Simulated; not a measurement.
**The vacancy V_B in BP (F-43m) at charge 0**

Aim: the structure, spin and electronic states of V_B in BP (F-43m) with charge 0. The model is a cell of 54 host atoms with 1 B taken out.

Program: an electronic-structure code. Level of theory: plane-wave PAW DFT, r2SCAN; relaxation and single points of a defect supercell. Results are calculated unless marked as measured.

## Step 1: Starting point

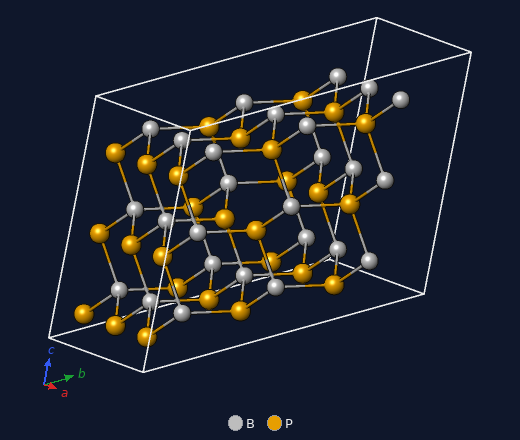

The cell as given, slightly off an axis (boron light grey, phosphorus orange).

The cell holds 53 atoms: 26 B and 27 P. Cell: a = 9.479 Å, b = 9.479 Å, c = 9.479 Å, α = 60.0°, β = 60.0°, γ = 60.0°. It derives from BP (space group F-43m). Nearest the centre at fractional (0.667, 0.333, 0.667): P22 at 1.93 Å, P40 at 1.93 Å, P28 at 1.93 Å, P24 at 1.93 Å, B41 at 3.16 Å, B37 at 3.16 Å, B35 at 3.16 Å, B43 at 3.16 Å.

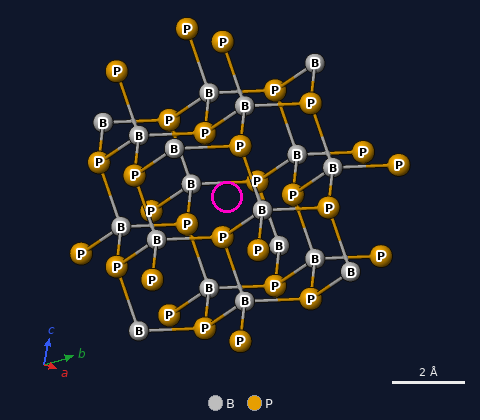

The atoms within 5 Å of the centre. A ring marks the centre wherever it is empty.

Coordinates:

```xyz
53
Lattice="0.0000 6.7025 6.7025 6.7025 0.0000 6.7025 6.7025 6.7025 0.0000" Properties=species:S:1:pos:R:3 pbc="T T T"
B     0.0000    0.0000    0.0000
P     3.3512    3.3512    3.3512
B     2.2342    2.2342    0.0000
P     5.5854    5.5854    3.3512
B     4.4683    4.4683    0.0000
P     7.8196    7.8196    3.3512
B     2.2342    0.0000    2.2342
P     5.5854    3.3512    5.5854
B     4.4683    2.2342    2.2342
P     7.8196    5.5854    5.5854
B     6.7025    4.4683    2.2342
P    10.0537    7.8196    5.5854
B     4.4683    0.0000    4.4683
P     7.8196    3.3512    7.8196
B     6.7025    2.2342    4.4683
P    10.0537    5.5854    7.8196
B     8.9367    4.4683    4.4683
P    12.2879    7.8196    7.8196
B     0.0000    2.2342    2.2342
P     3.3512    5.5854    5.5854
B     2.2342    4.4683    2.2342
P     5.5854    7.8196    5.5854
B     4.4683    6.7025    2.2342
P     7.8196   10.0537    5.5854
B     2.2342    2.2342    4.4683
P     5.5854    5.5854    7.8196
B     4.4683    4.4683    4.4683
P     7.8196    7.8196    7.8196
B     6.7025    6.7025    4.4683
P    10.0537   10.0537    7.8196
B     4.4683    2.2342    6.7025
P     7.8196    5.5854   10.0537
B     6.7025    4.4683    6.7025
P    10.0537    7.8196   10.0537
B     8.9367    6.7025    6.7025
P    12.2879   10.0537   10.0537
B     0.0000    4.4683    4.4683
P     3.3512    7.8196    7.8196
B     2.2342    6.7025    4.4683
P     5.5854   10.0537    7.8196
B     4.4683    8.9367    4.4683
P     7.8196   12.2879    7.8196
B     2.2342    4.4683    6.7025
P     5.5854    7.8196   10.0537
B     4.4683    6.7025    6.7025
P     7.8196   10.0537   10.0537
P    10.0537   12.2879   10.0537
B     4.4683    4.4683    8.9367
P     7.8196    7.8196   12.2879
B     6.7025    6.7025    8.9367
P    10.0537   10.0537   12.2879
B     8.9367    8.9367    8.9367
P    12.2879   12.2879   12.2879
```

The host's dielectric constants go in as inputs: 9.31 for the electrons alone, 9.42 with the ions, computed on the host (DFPT, PBEsol, on the r2SCAN cell), and a cell off the functional's own equilibrium shifts the ionic part.

The relaxed host is scaled by −1.5 % along all axes; the dielectric constants are those of the unstrained host.

The cell's shortest repeat is 9.5 Å.

Spin is on, and the cell's moment is fixed at 3 μB.

## Step 2: Relaxing the atoms, r2SCAN

Random displacements of about 0.05 Å break the site symmetry at the start, so that the relaxation can reach a distorted minimum if there is one. Forces are taken on a 2×2×2 shifted mesh. The moment is locked at 3 μB to get this spin state; other moments, where tried, are runs of their own.

The input, q0_M3.relax/input.yaml:

```yaml
crystal:
  lattice:
    - [0.0, 2.23416263, 2.23416263]
    - [2.23416263, 0.0, 2.23416263]
    - [2.23416263, 2.23416263, 0.0]
  atoms:
    - { symbol: B, position: [0.0, 0.0, 0.0] }
    - { symbol: P, position: [0.75, 0.75, 0.75] }
  supercell: [3, 3, 3]
  defects: [{ vacancy: 46 }]
basis:
  ecutwfc: 500
  xc_grid: 2
hamiltonian:
  xc: r2scan
  pseudopotentials: { kind: paw, paw: { folder: soft_1 } }
kpoints:
  mp_grid: { grid: [2, 2, 2], shift: [0.5, 0.5, 0.5] }
magnetization:
  spin_polarized: true
  initial_magnetization: 3
  spin_locking: { lock_magnetization: hard }
scf:
  occupations: { method: fixed }
  max_iter: 80
output:
  forces: true
  charged_corrections: { epsilon: 9.31, static_epsilon: 9.42 }
relax:
  f_tol: 0.02
  max_steps: 80
  random_displacement: { amplitude: 0.05, seed: 8801 }
checkpoint:
  write: "../q0_M3.relax.run"
  compress: false
  write_wavefunctions: true
  write_every: 100000
```

Run with:

```console
> dft run input.yaml --threads 8 --pin off --max-ram 15073MiB --backend cpu --events-out ev --progress --plain --runs-dir out
```

Numbers of over 12 decimals in the logs are rounded to 6 here.

Output:

```text
[... repeated set-up lines and file paths are left out, and long positions are rounded to six places ...]
Warning: This run holds its total moment fixed (magnetization.spin_locking.lock_magnetization: hard) and mixes its density by anderson or broyden (scf.mixing.algorithm, typed or taken by auto). [...]
Engine: dft, x86_64-unknown-linux-gnu
Pseudopotentials: kind: paw
Pseudopotential: B, paw, valence charge 3, recommended cutoff 500 eV (meta_gga), soft_1/B.paw
Pseudopotential: P, paw, valence charge 5, recommended cutoff 500 eV (meta_gga), soft_1/P.paw
Functional definition: r2SCAN
  parameter k0 = 0.174
  parameter k1 = 0.065
  parameter a1 = 4.9479
  exchange = r2scan_x(k0 = k0, k1 = k1, a1 = a1)
  correlation = r2scan_c
Crystal: 53 atoms, lattice volume = 602.196 Å³
Basis set: ecut = 500 eV, 15353 PW (Γ), exchange–correlation on 144×144×144 points (8 copies of the dense FFT grid, shifted against one another)
Bands: 161, of which v1, the nominal top of the filled ones, is band 107 counted from 1 (106 counted from 0)
Symmetry: 1 space group operations
k-points: 4 of 8 (time reversal used)
Non-local potential: B, projectors of the file, l = 0: 2, l = 1: 2, l = 2: 1
Non-local potential: P, projectors of the file, l = 0: 2, l = 1: 2, l = 2: 1
PAW form: soft (Blöchl's): semilocal exchange-correlation on the pseudo side does not see the compensation charge
PAW frozen core: B, regenerated for the run's functional (the file was generated under x = pbe(κ = 0.804, μ = 0.219515), c = pbe(β = 0.066725))
PAW frozen core: P, regenerated for the run's functional (the file was generated under x = pbe(κ = 0.804, μ = 0.219515), c = pbe(β = 0.066725))
PAW one-centre angular grid: B, 302 points (default); XC on 223 of its mesh's 2233 points in the sphere
PAW one-centre angular grid: P, 302 points (default); XC on 160 Gauss nodes
Initial density: superposition of atomic densities (chi_scale 0.1, normalization cell)
Starting moments: Σ|m| = 3 μB on 53 of 53 sites
Initial wavefunctions: pseudopotential atomic-orbital guess
Functional: x = r2scan, c = r2scan; τ floored in thin density (d = 2e-4 eV/Å³)
SCF iter   1: F=—  HF=-24598.069972 eV  |F-HF|=—  |Δ(HF+E_count)|=         —  Δρ=4.63e-2 (↑4.50e-2 ↓4.63e-2)  dr2=5.42e1  dr2_τ=1.59e0  dr2_m=2.57e-1  M=3.000 μB ∫|m|=3.002 μB  β_m=1.20  ethr=3.10e-3  ⟨swp⟩=6.1  Hψ=4633  notcnv=0  defer=382
preconditioner: auto → Resta (q_TF=auto, 2.294 Å⁻¹)  ε∞=4.4  [insulator: Δε(μ)=0.613 eV  Ē_g=11.890 eV  n_scr=112 (ndim 8)  ℏωp=22.1 eV  f_vac=0.000  ε∞_Penn≈4.4]
spin=Collinear: Resta preconditioning applied to the charge; magnetization (m = ρ↑ − ρ↓) channel mixes plain (no charge-response kernel on spin).
SCF iter   2: F=—  HF=-24591.358781 eV  |F-HF|=—  |Δ(HF+E_count)|=    6.71e0  Δρ=3.12e-2 (↑3.11e-2 ↓3.12e-2)  dr2=2.42e1  dr2_τ=5.18e-2  dr2_m=3.51e-3  M=3.000 μB ∫|m|=3.082 μB  β_m=1.20  ethr=3.10e-3  ⟨swp⟩=2.5  Hψ=2229  notcnv=0  defer=408  κ⁻¹=1.0e0(r=1)
SCF iter   3: F=—  HF=-24587.413591 eV  |F-HF|=—  |Δ(HF+E_count)|=    3.95e0  Δρ=1.10e-2 (↑1.09e-2 ↓1.10e-2)  dr2=2.65e0  dr2_τ=1.11e-2  dr2_m=4.36e-3  M=3.000 μB ∫|m|=3.121 μB  β_m=1.20  ethr=3.10e-3  ⟨swp⟩=2.2  Hψ=2016  notcnv=0  defer=411  κ⁻¹=6.8e-2(r=2)
SCF iter   4: F=—  HF=-24587.348783 eV  |F-HF|=—  |Δ(HF+E_count)|=   6.48e-2  Δρ=5.51e-3 (↑5.44e-3 ↓5.51e-3)  dr2=7.73e-1  dr2_τ=2.33e-3  dr2_m=6.31e-4  M=3.000 μB ∫|m|=3.092 μB  β_m=1.20  ethr=1.24e-3  ⟨swp⟩=3.5  Hψ=1615  notcnv=0  defer=418  κ⁻¹=6.6e-3(r=3)
SCF iter   5: F=—  HF=-24587.314323 eV  |F-HF|=—  |Δ(HF+E_count)|=   3.45e-2  Δρ=1.13e-3 (↑1.13e-3 ↓1.11e-3)  dr2=1.98e-2  dr2_τ=4.03e-4  dr2_m=1.71e-3  M=3.000 μB ∫|m|=3.082 μB  β_m=1.20  ethr=3.63e-4  ⟨swp⟩=2.8  Hψ=1709  notcnv=0  defer=420  κ⁻¹=5.2e-4(r=4)
SCF iter   6: F=—  HF=-24587.324864 eV  |F-HF|=—  |Δ(HF+E_count)|=   1.05e-2  Δρ=7.73e-4 (↑7.73e-4 ↓7.71e-4)  dr2=1.07e-2  dr2_τ=2.19e-4  dr2_m=5.88e-5  M=3.000 μB ∫|m|=3.082 μB  β_m=1.20  ethr=9.31e-6  ⟨swp⟩=3.5  Hψ=1773  notcnv=0  defer=420  κ⁻¹=1.3e-4(r=5)
SCF iter   7: F=—  HF=-24587.327558 eV  |F-HF|=—  |Δ(HF+E_count)|=   2.69e-3  Δρ=4.13e-4 (↑4.05e-4 ↓4.13e-4)  dr2=2.01e-3  dr2_τ=5.60e-5  dr2_m=3.14e-5  M=3.000 μB ∫|m|=3.079 μB  β_m=1.20  ethr=5.01e-6  ⟨swp⟩=3.1  Hψ=1623  notcnv=0  defer=420  κ⁻¹=6.9e-5(r=6)
SCF iter   8: F=—  HF=-24587.328752 eV  |F-HF|=—  |Δ(HF+E_count)|=   1.19e-3  Δρ=1.83e-4 (↑1.72e-4 ↓1.83e-4)  dr2=4.58e-4  dr2_τ=7.95e-6  dr2_m=7.79e-6  M=3.000 μB ∫|m|=3.078 μB  β_m=1.20  ethr=9.44e-7  ⟨swp⟩=2.6  Hψ=1834  notcnv=0  defer=420  κ⁻¹=4.3e-6(r=7)
SCF iter   9: F=—  HF=-24587.328981 eV  |F-HF|=—  |Δ(HF+E_count)|=   2.29e-4  Δρ=5.36e-5 (↑5.29e-5 ↓5.36e-5)  dr2=4.32e-5  dr2_τ=5.29e-7  dr2_m=9.94e-7  M=3.000 μB ∫|m|=3.079 μB  β_m=1.20  ethr=2.15e-7  ⟨swp⟩=2.0  Hψ=1596  notcnv=0  defer=420  κ⁻¹=1.1e-6(r=8)
SCF iter  10: F=—  HF=-24587.329009 eV  |F-HF|=—  |Δ(HF+E_count)|=   2.77e-5  Δρ=1.39e-5 (↑1.28e-5 ↓1.39e-5)  dr2=2.89e-6  dr2_τ=1.35e-7  dr2_m=1.86e-7  M=3.000 μB ∫|m|=3.079 μB  β_m=1.20  ethr=4.69e-9  ⟨swp⟩=5.0  Hψ=3750  notcnv=0  κ⁻¹=2.7e-7(r=8)
SCF iter  11: F=-24587.329009 eV  HF=-24587.329009 eV  |F-HF|=7.68e-7  |Δ(HF+E_count)|=   5.59e-7  Δρ=8.08e-6 (↑7.78e-6 ↓8.08e-6)  dr2=1.11e-6  dr2_τ=7.34e-8  dr2_m=1.15e-8  M=3.000 μB ∫|m|=3.079 μB  ethr=1.36e-9  ⟨swp⟩=4.0  Hψ=3064  notcnv=0
SCF 1 converged in 11 iterations: F = -24587.329009 eV  dr2 = 1.11e-6
  greatest PAW one-centre occupation: 0.797 electrons in one spin orbital (limit 2), on the P atom at site 27 (counted from 0), in its partial waves of l = 0
relax step   1: F+E_penalty+E_count = -24587.32900858 eV  Δ(F+E_penalty+E_count) = +0.000e0 eV  max|allowed force component| = 1.924e0 eV/Å  Δτ_max = 0.0000 Å  (11 SCF iters, dr2 threshold 1.00e-5 eV, accepted)
[... the SCF cycles and remarks between the steps are left out from here to the last step ...]
relax step   2: F+E_penalty+E_count = -24588.55916460 eV  Δ(F+E_penalty+E_count) = -1.230e0 eV  max|allowed force component| = 9.423e-1 eV/Å  Δτ_max = 0.0528 Å  (6 SCF iters, dr2 threshold 1.00e-4 eV, accepted)
relax step   3: F+E_penalty+E_count = -24588.87205942 eV  Δ(F+E_penalty+E_count) = -3.129e-1 eV  max|allowed force component| = 3.025e-2 eV/Å  Δτ_max = 0.0386 Å  (6 SCF iters, dr2 threshold 5.55e-5 eV, accepted)
relax step   4: F+E_penalty+E_count = -24588.87206354 eV  Δ(F+E_penalty+E_count) = -4.115e-6 eV  max|allowed force component| = 3.033e-2 eV/Å  Δτ_max = 0.0000 Å  (5 SCF iters, accepted)
SCF iter   1: F=—  HF=-24588.872359 eV  |F-HF|=—  |Δ(HF+E_count)|=         —  Δρ=1.40e-4 (↑1.36e-4 ↓1.40e-4)  dr2=2.91e-4  dr2_τ=4.56e-5  dr2_m=1.90e-5  M=3.000 μB ∫|m|=3.086 μB  β_m=1.20  ethr=4.78e-6  ⟨swp⟩=5.0  Hψ=2583  notcnv=0  defer=420
SCF iter   2: F=—  HF=-24588.872575 eV  |F-HF|=—  |Δ(HF+E_count)|=   2.15e-4  Δρ=9.49e-5 (↑9.39e-5 ↓9.49e-5)  dr2=1.48e-4  dr2_τ=3.82e-7  dr2_m=6.37e-7  M=3.000 μB ∫|m|=3.086 μB  β_m=1.20  ethr=1.37e-7  ⟨swp⟩=2.5  Hψ=2083  notcnv=0  defer=420  κ⁻¹=1.0e0(r=1)
SCF iter   3: F=—  HF=-24588.872573 eV  |F-HF|=—  |Δ(HF+E_count)|=   1.17e-6  Δρ=5.32e-5 (↑5.31e-5 ↓5.32e-5)  dr2=4.23e-5  dr2_τ=1.30e-7  dr2_m=1.01e-7  M=3.000 μB ∫|m|=3.086 μB  β_m=1.20  ethr=6.97e-8  ⟨swp⟩=2.4  Hψ=1558  notcnv=0  defer=418  κ⁻¹=2.2e-1(r=2)
SCF iter   4: F=—  HF=-24588.872371 eV  |F-HF|=—  |Δ(HF+E_count)|=   2.02e-4  Δρ=1.39e-5 (↑1.34e-5 ↓1.39e-5)  dr2=2.81e-6  dr2_τ=1.31e-8  dr2_m=1.02e-7  M=3.000 μB ∫|m|=3.086 μB  β_m=1.20  ethr=1.99e-8  ⟨swp⟩=2.8  Hψ=1800  notcnv=0  defer=418  κ⁻¹=1.3e-2(r=3)
SCF iter   5: F=—  HF=-24588.872372 eV  |F-HF|=—  |Δ(HF+E_count)|=   1.29e-6  Δρ=6.34e-6 (↑6.34e-6 ↓6.11e-6)  dr2=6.48e-7  dr2_τ=3.22e-9  dr2_m=8.68e-9  M=3.000 μB ∫|m|=3.086 μB  β_m=1.20  ethr=1.32e-9  ⟨swp⟩=2.8  Hψ=1703  notcnv=0  defer=418  κ⁻¹=4.0e-3(r=4)
SCF iter   6: F=—  HF=-24588.872373 eV  |F-HF|=—  |Δ(HF+E_count)|=   1.92e-7  Δρ=2.84e-6 (↑2.84e-6 ↓2.74e-6)  dr2=1.38e-7  dr2_τ=6.52e-10  dr2_m=3.26e-9  M=3.000 μB ∫|m|=3.086 μB  β_m=1.20  ethr=3.04e-10  ⟨swp⟩=2.5  Hψ=1710  notcnv=0  defer=418  κ⁻¹=6.3e-4(r=5)
SCF iter   7: F=-24588.872373 eV  HF=-24588.872373 eV  |F-HF|=1.04e-8  |Δ(HF+E_count)|=   6.24e-8  Δρ=1.12e-6 (↑1.03e-6 ↓1.12e-6)  dr2=2.18e-8  dr2_τ=1.22e-10  dr2_m=3.05e-10  M=3.000 μB ∫|m|=3.086 μB  ethr=4.69e-11  ⟨swp⟩=4.6  Hψ=3486  notcnv=0
SCF 5 converged in 7 iterations: F = -24588.872373 eV  dr2 = 2.18e-8
relax step   5: F+E_penalty+E_count = -24588.87237265 eV  Δ(F+E_penalty+E_count) = -3.091e-4 eV  max|allowed force component| = 1.781e-2 eV/Å  Δτ_max = 0.0061 Å  (7 SCF iters, accepted)
NSCF: frozen V_eff on 4 k-points
the band table was solved once a step of the walk had ended and its energy, with any forces and stress, was formed, with the checks that follow a solve (7950 applications of the Hamiltonian). They found nothing against the state; [...]
iter 1 solved again at ethr=1.02e-11 eV; its pass at ethr=3.10e-3 eV (dr2=2.18e-8 eV) is discarded
SCF iter   1: F=—  HF=-24588.872373 eV  |F-HF|=—  |Δ(HF+E_count)|=         —  Δρ=1.12e-6 (↑1.03e-6 ↓1.12e-6)  dr2=2.18e-8  dr2_τ=1.22e-10  dr2_m=3.04e-10  M=3.000 μB ∫|m|=3.086 μB  β_m=1.20  ethr=1.02e-11  ⟨swp⟩=1.0  Hψ=3600  notcnv=0
SCF iter   2: F=-24588.872373 eV  HF=-24588.872373 eV  |F-HF|=6.56e-9  |Δ(HF+E_count)|=   7.40e-9  Δρ=8.14e-7 (↑7.87e-7 ↓8.14e-7)  dr2=1.20e-8  dr2_τ=4.44e-11  dr2_m=1.65e-11  M=3.000 μB ∫|m|=3.086 μB  ethr=1.02e-11  ⟨swp⟩=3.0  Hψ=2563  notcnv=0
SCF 6 converged in 2 iterations: F = -24588.872373 eV  dr2 = 1.20e-8
NSCF: frozen V_eff on 4 k-points
the band table was solved once a step of the walk had ended and its energy, with any forces and stress, was formed, with the checks that follow a solve (4823 applications of the Hamiltonian). They found nothing against the state; [...]
SCF converged after 2 iterations
Stability not checked: this state was not tested for a lower state beside it, because the mixer in use, unlike msr1, does not test its closes by its own steps (another_mixer; see scf.mixing.algorithm and scf.lower_state_search)
Magnetization: 3.0000 μB (108.0000 up, 105.0000 down)
Absolute magnetization: 3.0877 μB (∫|ρ↑−ρ↓|, with the PAW one-centre terms)
Spin contamination: 0.0146 ħ² per cell (⟨S²⟩ above its minimum at these occupations)
Per-site moments (μB) at R_I (Å): [(0.00116097, 0.797638), (0.033124, 0.797653), (0.000958901, 0.797785), [... 50 left out ...]
Free energy (F): -24588.872373 eV
Harris-Foulkes:  -24588.872373 eV  (|F-HF|=6.56e-9)
Internal energy: -24588.872373 eV  (E = F + TS)
E sigma→0 (E₀):  -24588.872373 eV
Fermi energy:    9.812971 (↑ 9.998864, ↓ 9.145005) eV
--- Per-component energies (eV) ---
  E_band       = 573.477761
  E_kinetic    = 3262.587548
  E_local      = -1602.503139  (includes V_loc(G=0)·N_el)
  E_nonlocal   = 1048.048558
  E_hartree    = 467.094708
  E_xc         = -2725.437199
  E_vxc        = -2925.056152  (∫ρ·V_xc dr)
  E_paw        = -17355.490922  (= ΣΔE_a)
  E_vpaw       = -276.435209  (= ΣTr[D̂ρ^β])
  E_aug_tail   = 0.000007  (compensation charges beyond the density's cutoff)
  E_vtau       = 132.646871  (kinetic-family band-sum trace: ∫τ·v_τ [+ j·A + Jᵃ·Aᵃ] dr)
  E_ewald      = -7680.239696
  E_core_change = -2.932238  (= ΣΔE_core)
  E_smearing   = -0.000000  (= −TS)
  E_closure    = 0.000000  (closes the sum)
  Σ components = -24588.872373   (vs F -24588.872373, Δ=0.00e0)
--- Forces (eV/Å), atoms counted from 1 ---
  atom   1  B      0.00180639     0.00011978    -0.01100115
  atom   2  P     -0.00335611     0.00216367     0.01403495
  [... 2 atoms left out ...]
  atom   5  B      0.00260244     0.00304554    -0.00845059
  [... 5 atoms left out ...]
  atom  11  B      0.00124275    -0.00360598    -0.01778804
  [... 10 atoms left out ...]
  atom  22  P      0.00545053     0.01063991     0.00556107
  [... 1 atom left out ...]
  atom  24  P     -0.00299242     0.00886370     0.01746820
  atom  25  B     -0.00373448    -0.00430841    -0.01409915
  [... 2 atoms left out ...]
  atom  28  P     -0.00784831     0.00682989     0.00233564
  [... 6 atoms left out ...]
  atom  35  B     -0.00067079    -0.00034985    -0.00679180
  [... 4 atoms left out ...]
  atom  40  P      0.00074476    -0.00274686     0.01273641
  [... 2 atoms left out ...]
  atom  43  B      0.00160884    -0.00260653    -0.01559398
  [... 8 atoms left out ...]
  atom  52  B      0.00457843    -0.00381623    -0.00838563
  [... 1 atom left out ...]
  max |Σ_I F_I| component: 1.29e-3 eV/Å
--- Band table (eV; the first three rows and the last of 8) ---
  k-point 0 ↑: bands = ["-6.8610", "-5.7981", "-5.1395", "-5.1393", [... 153 left out ...] "15.9904", "15.9954", "16.3494", "16.3507"]
  k-point 1 ↑: bands = ["-6.5077", "-6.1447", "-5.7868", "-5.4716", [... 153 left out ...] "16.1353", "16.2036", "16.3303", "16.4379"]
  [... further k-points left out ...]
--- Relaxed structure (5 steps of the walk, 5 accepted, 0 SCFs on fresh bases) ---
  F+E_penalty+E_count = -24588.87237265 eV   max|allowed force component| = 1.781e-2 eV/Å
  atoms:
    - { symbol: B, position: [-0.000392, 0.000138, -0.000223] }
    - { symbol: P, position: [0.249583, 0.249878, 0.249964] }
    [... 2 atoms left out ...]
    - { symbol: B, position: [-0.001431, 0.000616, 0.666801] }
    [... 5 atoms left out ...]
    - { symbol: B, position: [-0.001564, 0.333693, 0.666858] }
    [... 10 atoms left out ...]
    - { symbol: P, position: [0.583408, 0.250431, 0.583565] }
    [... 1 atom left out ...]
    - { symbol: P, position: [0.582693, 0.249769, 0.916720] }
    - { symbol: B, position: [0.333535, 0.333591, -0.001149] }
    [... 2 atoms left out ...]
    - { symbol: P, position: [0.582717, 0.583594, 0.583017] }
    [... 6 atoms left out ...]
    - { symbol: B, position: [0.333521, 0.665647, 0.666833] }
    [... 4 atoms left out ...]
    - { symbol: P, position: [0.916274, 0.249834, 0.583116] }
    [... 2 atoms left out ...]
    - { symbol: B, position: [0.666703, 0.333679, -0.001457] }
    [... 8 atoms left out ...]
    - { symbol: B, position: [0.666709, 0.665418, 0.666875] }
    [... 1 atom left out ...]
```

It took 2.2 min on 8 threads of Intel Xeon Platinum 8375C at 2.90GHz (Ice Lake), shared host; peak memory 5.2 GiB; 15 min of CPU time.

Relaxation path:

```tsv
step	energy less that of the first step (eV)	largest force component (eV/Å)
1	0.0000	1.9243
2	-1.2302	0.9423
3	-1.5431	0.0303
4	-1.5431	0.0303
5	-1.5434	0.0178
```

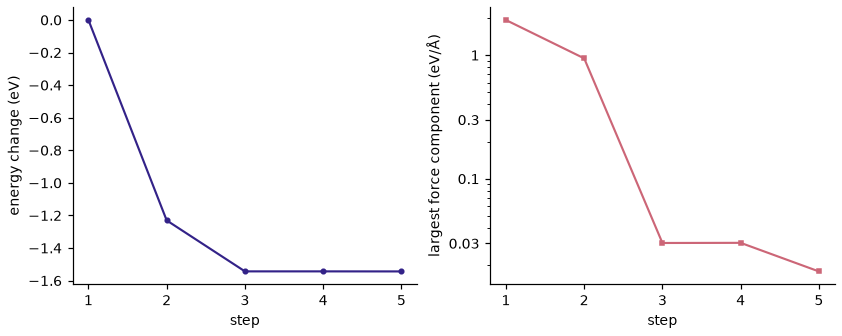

Energy and largest force along the relaxation.

The atoms that moved most (Å, from the sites as typed, ahead of the random displacement, the mean shift of all atoms taken out):

```tsv
atom	dx	dy	dz	length
B41	0.007	0.004	0.008	0.011
B29	0.004	0.007	0.007	0.011
B45	0.007	0.007	0.004	0.011
B43	-0.007	-0.006	0.005	0.010
B52	-0.006	0.005	-0.006	0.010
P22	0.005	0.005	0.006	0.010
B11	0.005	-0.006	-0.006	0.009
B5	0.006	-0.005	-0.003	0.009
```

The largest force component ends at 0.0178 eV/Å, within the tolerance of 0.02 eV/Å. The energy fell by 1.54 eV, counted from the randomly displaced start.

Neighbours of the ideal centre at the end:

```tsv
atom	distance (Å)
P22	1.929
P40	1.932
P24	1.935
P28	1.937
B11	3.147
B43	3.148
B52	3.149
B5	3.150
B9	3.151
B37	3.151
B41	3.151
B50	3.153
B45	3.153
B29	3.153
B25	3.153
B35	3.154
```

[end of part 1 of 2]

[Logs are printed without paths, hosts, clocks, repeated set-up lines and the standing remarks that a program may print on its own settings, such as how far it seeks lower states.]

[Hosts, paths, dates, database ids (printed as entryN), source tags and the programs' standing remarks are cut or masked in the printed files.]

[A defect's name tells the site on which it was built; relaxed atoms can leave that site.]

[For some hosts the program warned that the k-mesh of the response run may be too coarse for force constants and the static dielectric constant; such warnings are not shown here.]
